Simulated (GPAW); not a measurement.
Consider CaP2Pd2 (I4/mmm).

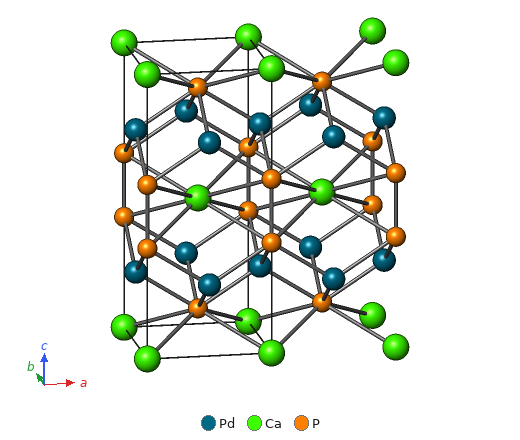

The structure (palladium blue, calcium green, phosphorus orange). 2×1×1 conventional cells are drawn. Some periodic images of atoms are drawn too.

```xyz
5
Lattice="-2.0777 2.0777 4.8353 2.0777 -2.0777 4.8353 2.0777 2.0777 -4.8353" Properties=species:S:1:pos:R:3 pbc="T T T"
Pd    2.0777    0.0000    2.4177
Pd    0.0000    2.0777    2.4177
Ca    0.0000    0.0000    0.0000
P     0.0000    0.0000    3.7532
P     0.0000    0.0000    5.9175
```

Absorber: atom 1, with 4 P at 2.47 Å, 4 Pd at 2.94 Å and 4 Ca at 3.19 Å (distorted cuboctahedral, site symmetry -4m2). Method: GPAW, LDA, excited-electron core hole (neutral cell), 10-atom cell with 5.7 Å between holes, 5×5×5 k points, dipole transitions, Gaussian full width 2.25 eV up to 4 eV, rising linearly to 3.5 eV at 25 eV.

Q: What does the Pd L₃ edge look like?

Main maxima up to 30 eV above the zero (height): 3.6 eV (1.55), 16.6 eV (1.02) and 22.2 eV (1.07). At an L edge the dipole rule selects empty d (and weakly s) states on the absorber, and the strong line at the onset measures the empty part of its d band. 

The Pd L₃ spectrum (energy from the lowest empty level; intensity scaled to a mean of 1 over the first 20 eV; polarised curves are means over the symmetry-equivalent atoms):

```
E (eV)  isotropic  ε ⊥ c  ε ∥ c
  -2.0       0.02   0.02   0.02
  -0.5       0.33   0.31   0.38
   1.0       0.97   0.88   1.14
   2.5       1.38   1.34   1.46
   4.0       1.52   1.56   1.43
   5.5       1.12   1.13   1.11
   7.0       0.99   0.96   1.03
   8.5       0.77   0.75   0.83
  10.0       0.73   0.76   0.67
  11.5       0.86   0.90   0.77
  13.0       0.86   0.85   0.89
  14.5       0.88   0.85   0.93
  16.0       1.01   0.98   1.06
  17.5       1.00   0.98   1.04
  19.0       0.99   0.98   1.00
  20.5       1.04   1.05   1.02
  22.0       1.07   1.08   1.03
  23.5       1.04   1.05   1.02
  25.0       0.95   0.95   0.94
  26.5       0.86   0.86   0.87
  28.0       0.85   0.84   0.86
  29.5       0.93   0.93   0.93
  31.0       1.01   1.02   0.99
```

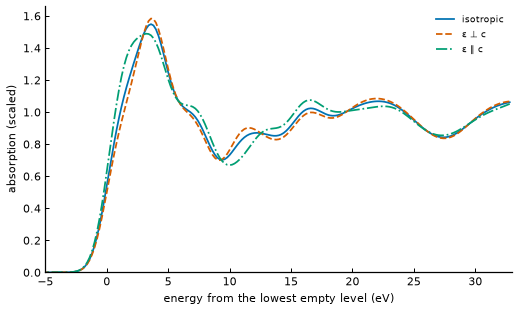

The Pd L₃ edge.

Only the L₃ part is meant: spin–orbit coupling of the core level isn't computed and the L₂ copy isn't added. The script folds with a Gaussian, whereas the core hole's own line is a Lorentzian, so the onset is too steep and the first peak too high. The holes are only 5.7 Å apart, so the shape is probably not converged with cell size; no larger cell was run here. The structure is a computed Materials Project entry and may be a hypothetical form.

Measured cost of the runs behind these results (GPAW, LDA, CaP2Pd2, cutoff 430 eV), all on 4 MPI ranks of Intel Xeon Platinum 8375C at 2.90GHz (Ice Lake), shared host:

| run | atoms | k-mesh | spectrum's k-mesh | empty bands | core hole | wall time |
| --- | --- | --- | --- | --- | --- | --- |
| SCF | 5 | 8×8×8 | – | – | – | 31 s |
| core-level spectrum | 10 | 5×5×4 | 5×5×5 | 122 | XCH | 2 min |

[Banner, clock and machine lines of the logs are left out without a mark of their own.]

[Logs are printed without paths, hosts, clocks, repeated set-up lines and the standing remarks that a program may print on its own settings, such as how far it seeks lower states.]

[Hosts, paths, dates, database ids (printed as entryN), source tags and the programs' standing remarks are cut or masked in the printed files.]

[Lists of maxima count a maximum above −3 eV only where it reaches 4 % of the highest in the window and stands out from its surroundings by 2 % of it (1.5 % where it reaches 55 %); shoulders and weaker maxima are passed over, and of the rest the first, up to two pre-edge ones and the few strongest are named.]
